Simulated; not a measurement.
**ZrCH2 (triplet): wB97M-V, B2PLYP, RPA-PBE over vertical spin and charge gaps and displaced geometries, def2-SVP**

How well do these functionals follow the top wave-function level for ZrCH2 (triplet) over vertical spin and charge gaps and displaced geometries?

The runs use an electronic-structure code, Gaussian basis; def2-SVP, all electrons in the functionals, frozen cores in the correlation of double hybrids and RPA.

Plan: wB97M-V, B2PLYP, RPA-PBE, at charge 0, triplet; charge 0, singlet; charge 0, quintet; charge 1, doublet; charge 1, quartet; displaced geometry v1; displaced geometry v2.

22 further runs of the same task are left out: 8 that didn't finish, 14 set aside as unsound or not needed. Runs told in other sessions of the task aren't counted.

### Step 1. The geometry

The geometry is a PBE0/def2-TZVP stationary point (not a proven minimum). No spin-orbit coupling is included. Elements past krypton take def2 core potentials.

4 atoms, charge 0, spin multiplicity 3.

Atoms are counted from 1 here; the program's logs count them from 0.

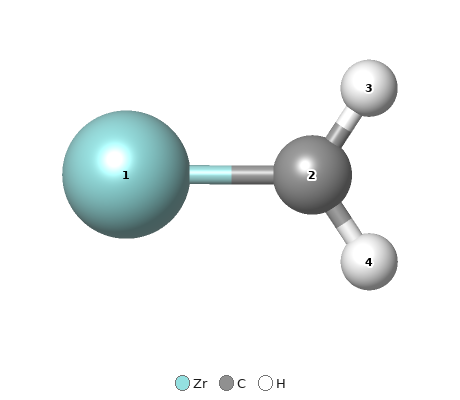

The geometry (zirconium light teal, carbon grey, hydrogen white); atoms are numbered from 1 in the order of the file.

As a file:

```xyz
4

Zr    0.0000    0.0000    0.2724
C     0.0000    0.0000   -1.6857
H     0.0000    0.9165   -2.2842
H     0.0000   -0.9165   -2.2842
```

No dispersion term is added; wB97M-V holds VV10 nonlocal correlation.

The geometry shown and the zero of energy belong to the point charge 0, triplet. The yardstick, UCCSD(T), and other wave-function levels (R restricted, U unrestricted, valence and pair active spaces) come from earlier runs.

### Step 2. wB97M-V, charge 0, triplet

Contents of in.yaml:

```yaml
crystal:
  periodic: [false, false, false]
  atoms:
    - {symbol: Zr, position_ang: [0.000000, 0.000000, 0.272416]}
    - {symbol: C, position_ang: [0.000000, 0.000000, -1.685685]}
    - {symbol: H, position_ang: [0.000000, 0.916504, -2.284186]}
    - {symbol: H, position_ang: [0.000000, -0.916504, -2.284186]}
basis:
  gaussian: {orbitals: def2-SVP}
magnetization: {spin_polarized: true, initial_magnetization: 2}
hamiltonian: {xc: {name: wB97M-V}}
output: {orbitals: {seedname: orbitals}}
```

Command:

```sh
$ dft run in.yaml --threads 1 --pin off --events-out ev --progress --plain --max-ram 2393MiB
```

Output, shortened:

```text
Functional definition: wB97M-V
  name "wB97M-V"
  cite "Mardirossian & Head-Gordon, J. Chem. Phys. 144, 214110 (2016) doi:10.1063/1.4952647"
  cite "Becke, J. Chem. Phys. 107, 8554 (1997) doi:10.1063/1.475007"
  cite "Vydrov & Van Voorhis, J. Chem. Phys. 133, 244103 (2010) doi:10.1063/1.3521275"
  # Of w^i u^j: cxij and so on, Table III.
[...]
  gx(w, u) = 1 - cx + cx01*u + cx10*w
  gss(w, u) = css00 + css04*u^4 + css10*w + css20*w^2 + css43*w^4*u^3
  gos(w, u) = cos00 + cos10*w + (cos20 + cos21*u)*w^2 + (cos60 + cos61*u)*w^6
[...]
      + integral(e_c_pw_mod_opposite_spin*gos(b97_w_opposite, b97_u_opposite)) + vv10(b, c)
581 factors; their error is unknown
158 factors; integrals over basis functions are off by at most 6.0e-5 eV
[...]
mean field -2341.32435491 eV, -86.0420830362 hartree, gradient 6.2e-6 eV, S^2 2.014487; 5 other end points of the search recorded, 0 dependent functions left out
reference -2341.32439883 eV, -86.0420846502 hartree; 11, 9 occupied and 44, 46 virtual orbitals, 581 factors
Total energy: -2341.32439883 eV, -86.0420846502 hartree
```

Wall time 1.8 min (1 thread of Arm Neoverse V1, shared host); peak memory 0.3 GiB.

From the report: ⟨S²⟩ of the determinant 2.014 (pure triplet: 2.00).

### Step 3. wB97M-V, charge 0, singlet

in.yaml: that of step 2 with these lines changed.

```diff
@@ -9,3 +9,3 @@
   gaussian: {orbitals: def2-SVP}
-magnetization: {spin_polarized: true, initial_magnetization: 2}
+magnetization: {spin_polarized: true, initial_magnetization: 0}
 hamiltonian: {xc: {name: wB97M-V}}
```

Launched as before.

Output, shortened:

```text
Functional definition: wB97M-V
  name "wB97M-V"
  cite "Mardirossian & Head-Gordon, J. Chem. Phys. 144, 214110 (2016) doi:10.1063/1.4952647"
  cite "Becke, J. Chem. Phys. 107, 8554 (1997) doi:10.1063/1.475007"
  cite "Vydrov & Van Voorhis, J. Chem. Phys. 133, 244103 (2010) doi:10.1063/1.3521275"
  # Of w^i u^j: cxij and so on, Table III.
[...]
  gx(w, u) = 1 - cx + cx01*u + cx10*w
  gss(w, u) = css00 + css04*u^4 + css10*w + css20*w^2 + css43*w^4*u^3
  gos(w, u) = cos00 + cos10*w + (cos20 + cos21*u)*w^2 + (cos60 + cos61*u)*w^6
[...]
      + integral(e_c_pw_mod_opposite_spin*gos(b97_w_opposite, b97_u_opposite)) + vv10(b, c)
581 factors; their error is unknown
158 factors; integrals over basis functions are off by at most 6.0e-5 eV
[...]
mean field -2341.58505431 eV, -86.0516635627 hartree, gradient 7.1e-6 eV, S^2 0.353842; 8 other end points of the search recorded, 0 dependent functions left out
reference -2341.58510003 eV, -86.0516652428 hartree; 10, 10 occupied and 45, 45 virtual orbitals, 581 factors
Total energy: -2341.58510003 eV, -86.0516652428 hartree
```

Run time: 68 s. Hardware: 1 thread of Arm Neoverse V1, shared host; peak memory 0.3 GiB.

From the report: ⟨S²⟩ of the determinant 0.354 (pure singlet: 0.00).

From charge 0, triplet: -0.261 eV.

### Step 4. wB97M-V, charge 0, quintet

in.yaml: that of step 3 with these lines changed.

```diff
@@ -9,4 +9,4 @@
   gaussian: {orbitals: def2-SVP}
-magnetization: {spin_polarized: true, initial_magnetization: 0}
+magnetization: {spin_polarized: true, initial_magnetization: 4}
 hamiltonian: {xc: {name: wB97M-V}}
-output: {orbitals: {seedname: orbitals}}
+output: {forces: true, orbitals: {seedname: orbitals}}
```

The command is unchanged.

Output, shortened:

```text
Functional definition: wB97M-V
  name "wB97M-V"
  cite "Mardirossian & Head-Gordon, J. Chem. Phys. 144, 214110 (2016) doi:10.1063/1.4952647"
  cite "Becke, J. Chem. Phys. 107, 8554 (1997) doi:10.1063/1.475007"
  cite "Vydrov & Van Voorhis, J. Chem. Phys. 133, 244103 (2010) doi:10.1063/1.3521275"
  # Of w^i u^j: cxij and so on, Table III.
[...]
  gx(w, u) = 1 - cx + cx01*u + cx10*w
  gss(w, u) = css00 + css04*u^4 + css10*w + css20*w^2 + css43*w^4*u^3
  gos(w, u) = cos00 + cos10*w + (cos20 + cos21*u)*w^2 + (cos60 + cos61*u)*w^6
[...]
      + integral(e_c_pw_mod_opposite_spin*gos(b97_w_opposite, b97_u_opposite)) + vv10(b, c)
582 factors; integrals over basis functions are off by at most 1.3e-3 eV
158 factors; integrals over basis functions are off by at most 6.0e-5 eV
[...]
mean field -2339.78964073 eV, -85.9856833304 hartree, gradient 1.0e-8 eV, S^2 6.002813; 7 other end points of the search recorded, 0 dependent functions left out
[...]
reference -2339.78968798 eV, -85.9856850669 hartree; 12, 8 occupied and 43, 47 virtual orbitals, 582 factors
WARN: the results are in doubt because the forces break the atoms' symmetry
Total energy: -2339.78968798 eV, -85.9856850669 hartree
Atom 0 at     0.000000     0.000000     0.272416 Å, force    -0.012982    -0.000000     5.094803 eV/Å
Atom 1 at     0.000000     0.000000    -1.685685 Å, force     0.055457    -0.000000    -4.217766 eV/Å
Atom 2 at     0.000000     0.916504    -2.284186 Å, force    -0.021237     0.135323    -0.438519 eV/Å
Atom 3 at     0.000000    -0.916504    -2.284186 Å, force    -0.021237    -0.135323    -0.438519 eV/Å
Dipole moment:     0.046191    -0.000000     0.135203 e Å
In doubt: the forces break the atoms' symmetry
```

Run time: 4.6 min. Hardware: 1 thread of Arm Neoverse V1, shared host; peak memory 0.3 GiB.

From the report: ⟨S²⟩ of the determinant 6.003 (pure quintet: 6.00). The program marks this result as in doubt; its last lines say why.

From charge 0, triplet: +1.535 eV.

### Step 5. wB97M-V, charge 1, doublet

in.yaml: that of step 4 with these lines changed.

```diff
@@ -9,4 +9,5 @@
   gaussian: {orbitals: def2-SVP}
-magnetization: {spin_polarized: true, initial_magnetization: 4}
+total_charge: 1
+magnetization: {spin_polarized: true, initial_magnetization: 1}
 hamiltonian: {xc: {name: wB97M-V}}
-output: {forces: true, orbitals: {seedname: orbitals}}
+output: {orbitals: {seedname: orbitals}}
```

The command is unchanged.

Output, shortened:

```text
Functional definition: wB97M-V
  name "wB97M-V"
  cite "Mardirossian & Head-Gordon, J. Chem. Phys. 144, 214110 (2016) doi:10.1063/1.4952647"
  cite "Becke, J. Chem. Phys. 107, 8554 (1997) doi:10.1063/1.475007"
  cite "Vydrov & Van Voorhis, J. Chem. Phys. 133, 244103 (2010) doi:10.1063/1.3521275"
  # Of w^i u^j: cxij and so on, Table III.
[...]
  gx(w, u) = 1 - cx + cx01*u + cx10*w
  gss(w, u) = css00 + css04*u^4 + css10*w + css20*w^2 + css43*w^4*u^3
  gos(w, u) = cos00 + cos10*w + (cos20 + cos21*u)*w^2 + (cos60 + cos61*u)*w^6
[...]
      + integral(e_c_pw_mod_opposite_spin*gos(b97_w_opposite, b97_u_opposite)) + vv10(b, c)
581 factors; their error is unknown
158 factors; integrals over basis functions are off by at most 6.0e-5 eV
[...]
mean field -2335.18501442 eV, -85.8164664346 hartree, gradient 8.3e-6 eV, S^2 0.759454; 4 other end points of the search recorded, 0 dependent functions left out
reference -2335.18507677 eV, -85.8164687262 hartree; 10, 9 occupied and 45, 46 virtual orbitals, 581 factors
Total energy: -2335.18507677 eV, -85.8164687262 hartree
```

Run time: 37 s. Hardware: 1 thread of Arm Neoverse V1, shared host; peak memory 0.3 GiB.

From the report: ⟨S²⟩ of the determinant 0.759 (pure doublet: 0.75).

From charge 0, triplet: +6.139 eV.

### Step 6. wB97M-V, charge 1, quartet

in.yaml: that of step 5 with these lines changed.

```diff
@@ -10,4 +10,4 @@
 total_charge: 1
-magnetization: {spin_polarized: true, initial_magnetization: 1}
+magnetization: {spin_polarized: true, initial_magnetization: 3}
 hamiltonian: {xc: {name: wB97M-V}}
-output: {orbitals: {seedname: orbitals}}
+output: {forces: true, orbitals: {seedname: orbitals}}
```

Same command.

Output, shortened:

```text
Functional definition: wB97M-V
  name "wB97M-V"
  cite "Mardirossian & Head-Gordon, J. Chem. Phys. 144, 214110 (2016) doi:10.1063/1.4952647"
  cite "Becke, J. Chem. Phys. 107, 8554 (1997) doi:10.1063/1.475007"
  cite "Vydrov & Van Voorhis, J. Chem. Phys. 133, 244103 (2010) doi:10.1063/1.3521275"
  # Of w^i u^j: cxij and so on, Table III.
[...]
  gx(w, u) = 1 - cx + cx01*u + cx10*w
  gss(w, u) = css00 + css04*u^4 + css10*w + css20*w^2 + css43*w^4*u^3
  gos(w, u) = cos00 + cos10*w + (cos20 + cos21*u)*w^2 + (cos60 + cos61*u)*w^6
[...]
      + integral(e_c_pw_mod_opposite_spin*gos(b97_w_opposite, b97_u_opposite)) + vv10(b, c)
582 factors; integrals over basis functions are off by at most 1.3e-3 eV
158 factors; integrals over basis functions are off by at most 6.0e-5 eV
[...]
mean field -2334.25619624 eV, -85.7823329960 hartree, gradient 1.3e-10 eV, S^2 3.752819; 8 other end points of the search recorded, 0 dependent functions left out
[...]
reference -2334.25624718 eV, -85.7823348681 hartree; 11, 8 occupied and 44, 47 virtual orbitals, 582 factors
Total energy: -2334.25624718 eV, -85.7823348681 hartree
Atom 0 at     0.000000     0.000000     0.272416 Å, force    -0.000000    -0.000000     3.570480 eV/Å
Atom 1 at     0.000000     0.000000    -1.685685 Å, force     0.000000    -0.000000    -2.897522 eV/Å
Atom 2 at     0.000000     0.916504    -2.284186 Å, force    -0.000000     0.142565    -0.336479 eV/Å
Atom 3 at     0.000000    -0.916504    -2.284186 Å, force     0.000000    -0.142565    -0.336479 eV/Å
Dipole moment:    -0.000000    -0.000000     0.342564 e Å
```

Wall time 7.5 min (1 thread of Arm Neoverse V1, shared host); peak memory 0.3 GiB.

From the report: ⟨S²⟩ of the determinant 3.753 (pure quartet: 3.75).

From charge 0, triplet: +7.068 eV.

### Step 7. wB97M-V, displaced geometry v1

Contents of in.yaml:

```yaml
crystal:
  periodic: [false, false, false]
  atoms:
    - {symbol: Zr, position_ang: [0.000177, 0.001617, 0.274433]}
    - {symbol: C, position_ang: [-0.000657, -0.014526, -1.694821]}
    - {symbol: H, position_ang: [0.047307, 0.961288, -2.335935]}
    - {symbol: H, position_ang: [-0.055469, -0.934534, -2.306133]}
basis:
  gaussian: {orbitals: def2-SVP}
magnetization: {spin_polarized: true, initial_magnetization: 2}
hamiltonian: {xc: {name: wB97M-V}}
output: {orbitals: {seedname: orbitals}}
```

Same command.

Output, shortened:

```text
Functional definition: wB97M-V
  name "wB97M-V"
  cite "Mardirossian & Head-Gordon, J. Chem. Phys. 144, 214110 (2016) doi:10.1063/1.4952647"
  cite "Becke, J. Chem. Phys. 107, 8554 (1997) doi:10.1063/1.475007"
  cite "Vydrov & Van Voorhis, J. Chem. Phys. 133, 244103 (2010) doi:10.1063/1.3521275"
  # Of w^i u^j: cxij and so on, Table III.
[...]
  gx(w, u) = 1 - cx + cx01*u + cx10*w
  gss(w, u) = css00 + css04*u^4 + css10*w + css20*w^2 + css43*w^4*u^3
  gos(w, u) = cos00 + cos10*w + (cos20 + cos21*u)*w^2 + (cos60 + cos61*u)*w^6
[...]
      + integral(e_c_pw_mod_opposite_spin*gos(b97_w_opposite, b97_u_opposite)) + vv10(b, c)
581 factors; their error is unknown
158 factors; integrals over basis functions are off by at most 6.0e-5 eV
[...]
mean field -2341.26460286 eV, -86.0398871890 hartree, gradient 7.1e-6 eV, S^2 2.016106; 6 other end points of the search recorded, 0 dependent functions left out
reference -2341.26464689 eV, -86.0398888070 hartree; 11, 9 occupied and 44, 46 virtual orbitals, 581 factors
Total energy: -2341.26464689 eV, -86.0398888070 hartree
```

Run time: 81 s. Hardware: 1 thread of Arm Neoverse V1, shared host; peak memory 0.3 GiB.

From the report: ⟨S²⟩ of the determinant 2.016 (pure triplet: 2.00).

From charge 0, triplet: +0.060 eV.

### Step 8. wB97M-V, displaced geometry v2

Contents of in.yaml:

```yaml
crystal:
  periodic: [false, false, false]
  atoms:
    - {symbol: Zr, position_ang: [0.019709, 0.000034, 0.270853]}
    - {symbol: C, position_ang: [-0.145165, 0.008408, -1.675654]}
    - {symbol: H, position_ang: [-0.068545, 0.892488, -2.282335]}
    - {symbol: H, position_ang: [0.014564, -0.995789, -2.264121]}
basis:
  gaussian: {orbitals: def2-SVP}
magnetization: {spin_polarized: true, initial_magnetization: 2}
hamiltonian: {xc: {name: wB97M-V}}
output: {forces: true, orbitals: {seedname: orbitals}}
```

The command is unchanged.

Output, shortened:

```text
Functional definition: wB97M-V
  name "wB97M-V"
  cite "Mardirossian & Head-Gordon, J. Chem. Phys. 144, 214110 (2016) doi:10.1063/1.4952647"
  cite "Becke, J. Chem. Phys. 107, 8554 (1997) doi:10.1063/1.475007"
  cite "Vydrov & Van Voorhis, J. Chem. Phys. 133, 244103 (2010) doi:10.1063/1.3521275"
  # Of w^i u^j: cxij and so on, Table III.
[...]
  gx(w, u) = 1 - cx + cx01*u + cx10*w
  gss(w, u) = css00 + css04*u^4 + css10*w + css20*w^2 + css43*w^4*u^3
  gos(w, u) = cos00 + cos10*w + (cos20 + cos21*u)*w^2 + (cos60 + cos61*u)*w^6
[...]
      + integral(e_c_pw_mod_opposite_spin*gos(b97_w_opposite, b97_u_opposite)) + vv10(b, c)
581 factors; integrals over basis functions are off by at most 1.6e-3 eV
158 factors; integrals over basis functions are off by at most 5.7e-5 eV
[...]
mean field -2341.21825956 eV, -86.0381841042 hartree, gradient 7.7e-9 eV, S^2 2.014006; 6 other end points of the search recorded, 0 dependent functions left out
[...]
reference -2341.21830341 eV, -86.0381857156 hartree; 11, 9 occupied and 44, 46 virtual orbitals, 581 factors
Total energy: -2341.21830341 eV, -86.0381857156 hartree
Atom 0 at     0.019709     0.000034     0.270853 Å, force    -0.087668    -0.062759     0.046081 eV/Å
Atom 1 at    -0.145165     0.008408    -1.675654 Å, force     0.541777    -2.302656    -0.247078 eV/Å
Atom 2 at    -0.068545     0.892488    -2.282335 Å, force    -0.080943     0.764910    -0.702140 eV/Å
Atom 3 at     0.014564    -0.995789    -2.264121 Å, force    -0.373167     1.600505     0.903137 eV/Å
Dipole moment:     0.110639     0.002295     0.700416 e Å
```

Wall time 92 s (1 thread of Arm Neoverse V1, shared host); peak memory 0.29 GiB.

From the report: ⟨S²⟩ of the determinant 2.014 (pure triplet: 2.00).

From charge 0, triplet: +0.106 eV.

### Step 9. B2PLYP, charge 0, triplet

Contents of in.yaml:

```yaml
crystal:
  periodic: [false, false, false]
  atoms:
    - {symbol: Zr, position_ang: [0.000000, 0.000000, 0.272416]}
    - {symbol: C, position_ang: [0.000000, 0.000000, -1.685685]}
    - {symbol: H, position_ang: [0.000000, 0.916504, -2.284186]}
    - {symbol: H, position_ang: [0.000000, -0.916504, -2.284186]}
basis:
  gaussian: {orbitals: def2-SVP}
magnetization: {spin_polarized: true, initial_magnetization: 2}
hamiltonian: {xc: {name: B2PLYP}}
correlation: {electrons: outside_noble_gas}
```

The command is unchanged.

Output, shortened:

```text
Functional definition: B2PLYP
  name "B2PLYP"
  cite "Grimme, J. Chem. Phys. 124, 034108 (2006) doi:10.1063/1.2148954"
  cite "Becke, Phys. Rev. A 38, 3098 (1988) doi:10.1103/PhysRevA.38.3098"
  cite "Lee, Yang & Parr, Phys. Rev. B 37, 785 (1988) doi:10.1103/PhysRevB.37.785"
[...]
582 factors; integrals over basis functions are off by at most 1.3e-3 eV
[...]
mean field -2336.86818984 eV, -85.8783219905 hartree, gradient 1.7e-6 eV, S^2 2.050193; 9 other end points of the search recorded, 0 dependent functions left out
5 core orbitals not correlated: weight in the atoms' cores, before any rotation towards them, 0.994 or more for the frozen orbitals, at most 0.003 for the correlated occupied ones
reference -2336.86831637 eV, -85.8783266404 hartree; 6, 4 occupied and 44, 46 virtual orbitals, 582 factors
second order -7.36565997 eV of doubles, -0.00000000 eV of singles
Total energy: -2338.85704456 eV, -85.9514110534 hartree
```

It took 25 s on 1 thread of Arm Neoverse V1, shared host.

From the report: ⟨S²⟩ of the determinant 2.050 (pure triplet: 2.00).

### Step 10. B2PLYP, charge 0, singlet

in.yaml: that of step 9 with these lines changed.

```diff
@@ -9,3 +9,3 @@
   gaussian: {orbitals: def2-SVP}
-magnetization: {spin_polarized: true, initial_magnetization: 2}
+magnetization: {spin_polarized: true, initial_magnetization: 0}
 hamiltonian: {xc: {name: B2PLYP}}
```

Launched as before.

Output, shortened:

```text
Functional definition: B2PLYP
  name "B2PLYP"
  cite "Grimme, J. Chem. Phys. 124, 034108 (2006) doi:10.1063/1.2148954"
  cite "Becke, Phys. Rev. A 38, 3098 (1988) doi:10.1103/PhysRevA.38.3098"
  cite "Lee, Yang & Parr, Phys. Rev. B 37, 785 (1988) doi:10.1103/PhysRevB.37.785"
[...]
582 factors; integrals over basis functions are off by at most 1.3e-3 eV
[...]
mean field -2336.85844658 eV, -85.8779639324 hartree, gradient 6.0e-8 eV, S^2 0.658742; 10 other end points of the search recorded, 0 dependent functions left out
5 core orbitals not correlated: weight in the atoms' cores, before any rotation towards them, 0.995 or more for the frozen orbitals, at most 0.002 for the correlated occupied ones
reference -2336.85857069 eV, -85.8779684932 hartree; 5, 5 occupied and 45, 45 virtual orbitals, 582 factors
second order -7.99296768 eV of doubles, -0.00000000 eV of singles
Total energy: -2339.01667196 eV, -85.9572772522 hartree
```

Wall time 23 s (1 thread of Arm Neoverse V1, shared host).

From the report: ⟨S²⟩ of the determinant 0.659 (pure singlet: 0.00). The determinant of B2PLYP (⟨S²⟩ 0.66) is far from a pure spin state, so its energy mixes those of several spin states; that is harmless only where they are near-degenerate.

From charge 0, triplet: -0.160 eV.

### Step 11. B2PLYP, charge 0, quintet

in.yaml: that of step 10 with these lines changed.

```diff
@@ -9,3 +9,3 @@
   gaussian: {orbitals: def2-SVP}
-magnetization: {spin_polarized: true, initial_magnetization: 0}
+magnetization: {spin_polarized: true, initial_magnetization: 4}
 hamiltonian: {xc: {name: B2PLYP}}
```

The command is unchanged.

Output, shortened:

```text
Functional definition: B2PLYP
  name "B2PLYP"
  cite "Grimme, J. Chem. Phys. 124, 034108 (2006) doi:10.1063/1.2148954"
  cite "Becke, Phys. Rev. A 38, 3098 (1988) doi:10.1103/PhysRevA.38.3098"
  cite "Lee, Yang & Parr, Phys. Rev. B 37, 785 (1988) doi:10.1103/PhysRevB.37.785"
[...]
582 factors; integrals over basis functions are off by at most 1.3e-3 eV
[...]
mean field -2335.64059284 eV, -85.8332086328 hartree, gradient 3.3e-6 eV, S^2 6.004265; 8 other end points of the search recorded, 0 dependent functions left out
5 core orbitals not correlated: weight in the atoms' cores, before any rotation towards them, 0.992 or more for the frozen orbitals, at most 0.004 for the correlated occupied ones
reference -2335.64072379 eV, -85.8332134453 hartree; 7, 3 occupied and 43, 47 virtual orbitals, 582 factors
second order -5.48187014 eV of doubles, -0.00000000 eV of singles
Total energy: -2337.12082873 eV, -85.8876062985 hartree
```

Run time: 20 s. Hardware: 1 thread of Arm Neoverse V1, shared host.

From the report: ⟨S²⟩ of the determinant 6.004 (pure quintet: 6.00).

From charge 0, triplet: +1.736 eV.

### Step 12. B2PLYP, charge 1, doublet

in.yaml: that of step 11 with these lines changed.

```diff
@@ -9,3 +9,4 @@
   gaussian: {orbitals: def2-SVP}
-magnetization: {spin_polarized: true, initial_magnetization: 4}
+total_charge: 1
+magnetization: {spin_polarized: true, initial_magnetization: 1}
 hamiltonian: {xc: {name: B2PLYP}}
```

Launched as before.

Output, shortened:

```text
Functional definition: B2PLYP
  name "B2PLYP"
  cite "Grimme, J. Chem. Phys. 124, 034108 (2006) doi:10.1063/1.2148954"
  cite "Becke, Phys. Rev. A 38, 3098 (1988) doi:10.1103/PhysRevA.38.3098"
  cite "Lee, Yang & Parr, Phys. Rev. B 37, 785 (1988) doi:10.1103/PhysRevB.37.785"
[...]
582 factors; integrals over basis functions are off by at most 1.3e-3 eV
[...]
mean field -2330.76535319 eV, -85.6540468804 hartree, gradient 1.3e-6 eV, S^2 0.880984; 6 other end points of the search recorded, 0 dependent functions left out
5 core orbitals not correlated: weight in the atoms' cores, before any rotation towards them, 0.994 or more for the frozen orbitals, at most 0.003 for the correlated occupied ones
reference -2330.76549919 eV, -85.6540522455 hartree; 5, 4 occupied and 45, 46 virtual orbitals, 582 factors
second order -6.96672413 eV of doubles, -0.00000000 eV of singles
Total energy: -2332.64651470 eV, -85.7231782907 hartree
```

It took 8.5 s on 1 thread of Arm Neoverse V1, shared host.

From the report: ⟨S²⟩ of the determinant 0.881 (pure doublet: 0.75).

From charge 0, triplet: +6.211 eV.

(Part 1 of 2 ends here.)
